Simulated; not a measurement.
# Angle-resolved view of the (100) face of bcc Rb (6-atom slab)

Aim: the bands that angle-resolved photoemission would see on the (100) face of bcc Rb (6-atom slab), and the vacuum level.

Method: DFT, PBEsol, plane-wave PAW, default files, scalar-relativistic.

**1. The starting structure**

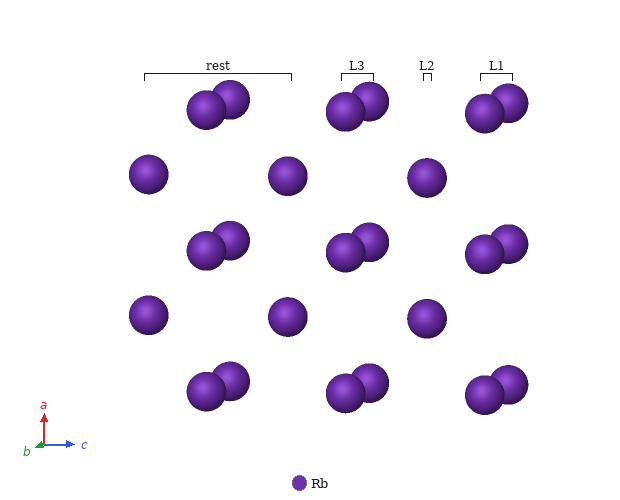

Start, viewed from the side, with the c axis across the page; rubidium purple. 2×1×1 cells are drawn. Some periodic images of atoms are drawn too.

The cell holds 6 atoms: 6 Rb. Its edges and angles: a = 5.605 Å, b = 5.605 Å, c = 30.012 Å, α = 90.0°, β = 90.0°, γ = 90.0°. It derives from Rb. How the cell was made: stoichiometric; both faces alike. Regions: L1, 1 atom (1 Rb); L2, 1 atom (1 Rb); L3, 1 atom (1 Rb); rest, 3 atoms (3 Rb). Vacuum lies along c.

**2. Relaxation**

Levels and vacuum steps follow bond lengths, so the atoms are relaxed first. 2 atoms are held to stand for the bulk.

input.yaml

```yaml
crystal:
  lattice:
    - [5.605, 0.0, 0.0]
    - [0.0, 5.605, 0.0]
    - [0.0, 0.0, 30.0125]
  atoms:
    - { symbol: Rb, position: [1.0, 1.0, 0.733444398] }
    - { symbol: Rb, position: [0.5, 0.5, 0.640066639] }
    - { symbol: Rb, position: [1.0, 1.0, 0.54668888] }
    - { symbol: Rb, position: [0.5, 0.5, 0.45331112] }
    - { symbol: Rb, position: [1.0, 1.0, 0.359933361] }
    - { symbol: Rb, position: [0.5, 0.5, 0.266555602] }
kpoints:
  mp_grid: { grid: [6, 6, 1] }
scf:
  occupations: { method: fermi_dirac, width: 0.05 }
  n_extra_bands: 8
hamiltonian:
  xc: pbesol
  pseudopotentials: { kind: paw }
output:
  forces: true
  write_potential: true
  volumetric_format: []
relax:
  f_tol: 0.03
  max_steps: 45
  constraints: [{ sites: [2, 3] }]
```

Command:

```bash
> dft run input.yaml --threads 4 --pin off --max-ram 10240MiB --backend cpu --events-out ev --progress --plain --runs-dir out
```

Numbers of over 12 decimals in the logs are rounded to 6 here.

What it wrote:

```text
scf.n_extra_bands = 8 over 27 filled bands (N_el = 54.0): the run solves 35 bands
Engine: dft, x86_64-unknown-linux-gnu
Pseudopotentials: kind: paw
Pseudopotential: Rb, paw, valence charge 9, recommended cutoff 420 eV (normal), Rb.paw
Functional definition: PBEsol
  exchange = pbesol_x
  correlation = pbesol_c
Crystal: 6 atoms, lattice volume = 942.873 Å³
Basis set: ecut = 420 eV, 18449 PW (Γ), exchange–correlation on 80×80×432 points (8 copies of the dense FFT grid, shifted against one another)
Bands: 35, of which v1, the nominal top of the filled ones, is band 27 counted from 1 (26 counted from 0)
Symmetry: 16 space group operations
Space group: P4/nmm (ITA 129), of the structure as read, at distance tolerance 9.8e-5 Å
k-points: 10 of 36
Non-local potential: Rb, projectors of the file, l = 0: 3, l = 1: 2, l = 2: 2
PAW form: soft (Blöchl's): semilocal exchange-correlation on the pseudo side does not see the compensation charge
PAW frozen core: Rb, regenerated for the run's functional, and the local potential with it (the file was generated under x = pbe(κ = 0.804, μ = 0.219515), c = pbe(β = 0.066725))
PAW one-centre angular grid: Rb, 110 points (default); XC on 64 Gauss nodes
Initial density: superposition of atomic densities (neutral atoms: chi_scale 0, normalization atom), corrected by the library's trained network
Initial wavefunctions: pseudopotential atomic-orbital guess
Functional: x = pbesol(κ = 0.804, μ = 0.123457), c = pbesol(β = 0.046)
SCF iter   1: F=—  HF=-19301.590009 eV  |F-HF|=—  |Δ(HF+E_count)|=         —  Δρ=6.66e-4  dr2=1.42e-1  ethr=1.77e-3  ⟨swp⟩=15.4  Hψ=2146  notcnv=0  defer=2
preconditioner: auto → LDOS  [metal: Δε(μ)=0.123 eV  Ē_g=1.728 eV  σ=0.050 eV  W_gap=0.45  n_scr=88 (ndim 8)  ℏωp=3.0 eV  f_vac=0.393  D(μ)=4.85/eV (n_scr^D=8)  β→1.0]
SCF iter   2: F=—  HF=-19301.584444 eV  |F-HF|=—  |Δ(HF+E_count)|=   5.56e-3  Δρ=2.06e-4  dr2=3.70e-3  ethr=2.63e-4  ⟨swp⟩=3.4  Hψ=530  notcnv=0
SCF iter   3: F=—  HF=-19301.584624 eV  |F-HF|=—  |Δ(HF+E_count)|=   1.80e-4  Δρ=8.13e-5  dr2=1.87e-4  ethr=6.86e-6  ⟨swp⟩=2.7  Hψ=586  notcnv=0
SCF iter   4: F=—  HF=-19301.584622 eV  |F-HF|=—  |Δ(HF+E_count)|=   2.03e-6  Δρ=3.54e-5  dr2=2.28e-5  ethr=3.46e-7  ⟨swp⟩=2.0  Hψ=555  notcnv=0
iter 5 did not close the SCF: its close was put off for the readings that it lacked (scf_convergence_deferred on its scf_iter line)
SCF iter   5: F=-19301.584622 eV  HF=-19301.584623 eV  |F-HF|=5.47e-7  |Δ(HF+E_count)|=   4.54e-7  Δρ=7.54e-6  dr2=1.33e-6  ethr=4.21e-8  ⟨swp⟩=2.0  Hψ=561  notcnv=0
SCF iter   6: F=-19301.584623 eV  HF=-19301.584623 eV  |F-HF|=2.38e-8  |Δ(HF+E_count)|=   8.99e-9  Δρ=1.30e-6  dr2=7.44e-8  ethr=2.47e-9  ⟨swp⟩=11.2  Hψ=3301  notcnv=0
SCF 1 converged in 6 iterations: F = -19301.584623 eV  dr2 = 7.44e-8
  greatest PAW one-centre occupation: 0.975 electrons in one spin orbital (limit 2), on the Rb atom at site 3 (counted from 0), in its partial waves of l = 0
relax step   1: F+E_penalty+E_count = -19301.58462251 eV  Δ(F+E_penalty+E_count) = +0.000e0 eV  max|allowed force component| = 1.577e-2 eV/Å  Δτ_max = 0.0000 Å  (6 SCF iters, dr2 threshold 2.25e-5 eV, accepted)
Initial density: handed on by an earlier stage of this run
Initial wavefunctions: those handed on with the density
iter 1 solved again at ethr=1.38e-10 eV; its pass at ethr=3.10e-3 eV (dr2=7.44e-8 eV) is discarded
SCF iter   1: F=—  HF=-19301.584624 eV  |F-HF|=—  |Δ(HF+E_count)|=         —  Δρ=1.30e-6  dr2=7.45e-8  ethr=1.38e-10  ⟨swp⟩=1.0  Hψ=940  notcnv=0
preconditioner: auto → LDOS  [metal: Δε(μ)=0.116 eV  Ē_g=1.718 eV  σ=0.050 eV  W_gap=0.45  n_scr=88 (ndim 8)  ℏωp=3.0 eV  f_vac=0.392  D(μ)=4.82/eV (n_scr^D=8)  β→1.0]
SCF iter   2: F=-19301.584623 eV  HF=-19301.584623 eV  |F-HF|=3.58e-9  |Δ(HF+E_count)|=   1.74e-6  Δρ=7.23e-7  dr2=1.12e-8  ethr=1.38e-10  ⟨swp⟩=10.2  Hψ=2221  notcnv=0
SCF 2 converged in 2 iterations: F = -19301.584623 eV  dr2 = 1.12e-8
relax step   2: F+E_penalty+E_count = -19301.58462255 eV  Δ(F+E_penalty+E_count) = -3.759e-8 eV  max|allowed force component| = 1.576e-2 eV/Å  Δτ_max = 0.0000 Å  (2 SCF iters, accepted)
NSCF: frozen V_eff on 10 k-points
the band table was solved once a step of the walk had ended and its energy, with any forces and stress, was formed, with the checks that follow a solve (1969 applications of the Hamiltonian). They found nothing against the state; the energy, forces and stress were not computed again (output.eigenvalues in the input reference)
WARN: The output density's exchange-correlation potential varies sharply where the density is thin. Do not read a vacuum level from v_tot or v_xc, or from such a field of the output density. On a cell that repeats whose density bears no net charge and no dipole along the vacuum's axis use v_es (v_loc + v_h of the components); under efield.dipole_correction with no amplitude use v_es + v_field, which holds any externa [...]
SCF converged after 2 iterations
Free energy (F): -19301.584623 eV
Harris-Foulkes:  -19301.584623 eV  (|F-HF|=3.58e-9)
Internal energy: -19301.544340 eV  (E = F + TS)
E sigma→0 (E₀):  -19301.564481 eV
Entropy (-TS):   -0.040283 eV (-6.714 meV/atom)
Fermi energy:    0.227917 eV
--- Per-component energies (eV) ---
  E_band       = -807.649330
  E_kinetic    = 1144.309944
  E_local      = -12580.483325  (includes V_loc(G=0)·N_el)
  E_nonlocal   = 1050.767354
  E_hartree    = 5305.553981
  E_xc         = -765.747137
  E_vxc        = -804.587966  (∫ρ·V_xc dr)
  E_paw        = -15415.640229  (= ΣΔE_a)
  E_vpaw       = -228.765275  (= ΣTr[D̂ρ^β])
  E_aug_tail   = -0.000007  (compensation charges beyond the density's cutoff)
  E_ewald      = 1958.953054
  E_core_change = 0.742024  (= ΣΔE_core)
  E_smearing   = -0.040283  (= −TS)
  E_closure    = -0.000000  (closes the sum)
  Σ components = -19301.584623   (vs F -19301.584623, Δ=0.00e0)
--- Forces (eV/Å), atoms counted from 1 ---
  atom   1  Rb    -0.00000000     0.00000000    -0.00629970
  atom   2  Rb     0.00000000     0.00000000    -0.01576254
  atom   3  Rb     0.00000000     0.00000000     0.01502197
  atom   4  Rb     0.00000000     0.00000000    -0.01502197
  atom   5  Rb     0.00000000     0.00000000     0.01576254
  atom   6  Rb    -0.00000000     0.00000000     0.00629970
  max |Σ_I F_I| component: 1.73e-18 eV/Å
--- Band table (eV; the first three rows and the last of 10) ---
  k-point 0: bands = [... 23 lower, -12.6415, -1.6694, -1.3301, -0.8050, -0.1415, 0.5237, 1.1146, 1.5626, ... 4 higher]
  k-point 1: bands = [... 23 lower, -12.6430, -1.5031, -1.1708, -0.6569, -0.0070, 0.6457, 1.2143, 1.3642, ... 4 higher]
  k-point 2: bands = [... 23 lower, -12.6442, -1.0238, -0.7131, -0.2371, 0.3543, 0.5923, 0.7913, 1.0417, ... 4 higher]
  k-point 9: bands = [... 23 lower, -12.6464, 0.5887, 0.5887, 0.9512, 0.9512, 1.0787, 1.0787, 1.2128, ... 4 higher]
--- Relaxed structure (2 steps of the walk, 2 accepted, 0 SCFs on fresh bases) ---
  F+E_penalty+E_count = -19301.58462255 eV   max|allowed force component| = 1.576e-2 eV/Å
  atoms:
    - { symbol: Rb, position: [1.0, 1.0, 0.733444398] }
    - { symbol: Rb, position: [0.5, 0.5, 0.640066639] }
    - { symbol: Rb, position: [1.0, 1.0, 0.54668888] }
    - { symbol: Rb, position: [0.5, 0.5, 0.45331112] }
    - { symbol: Rb, position: [1.0, 1.0, 0.359933361] }
    - { symbol: Rb, position: [0.5, 0.5, 0.266556] }
```

Wall time 21 s (4 threads of Intel Xeon at 2.70GHz, shared host); peak memory 1.3 GiB; 60 s of CPU time.

Hardly anything moved in the relaxation; the energy changed by under 0.2 meV an atom.

This step gave:

```
free energy               : -19301.5846 eV
energy at zero smearing   : -19301.5645 eV
smearing term TS          : 0.04028 eV
Fermi energy              : 0.2279 eV
symmetry operations       : 16
work function, upper face : 2.142 eV
work function, lower face : 2.142 eV
```

(Part 1 of 2 ends here.)

[Logs are printed without paths, hosts, clocks, repeated set-up lines and the standing remarks that a program may print on its own settings, such as how far it seeks lower states.]

[Hosts, paths, dates, database ids (printed as entryN), source tags and the programs' standing remarks are cut or masked in the printed files.]

[Maps of the electrostatic potential energy from the program leave out the sawtooth potential of an applied field or a dipole correction, so their vacuum need not be flat; work functions include it.]
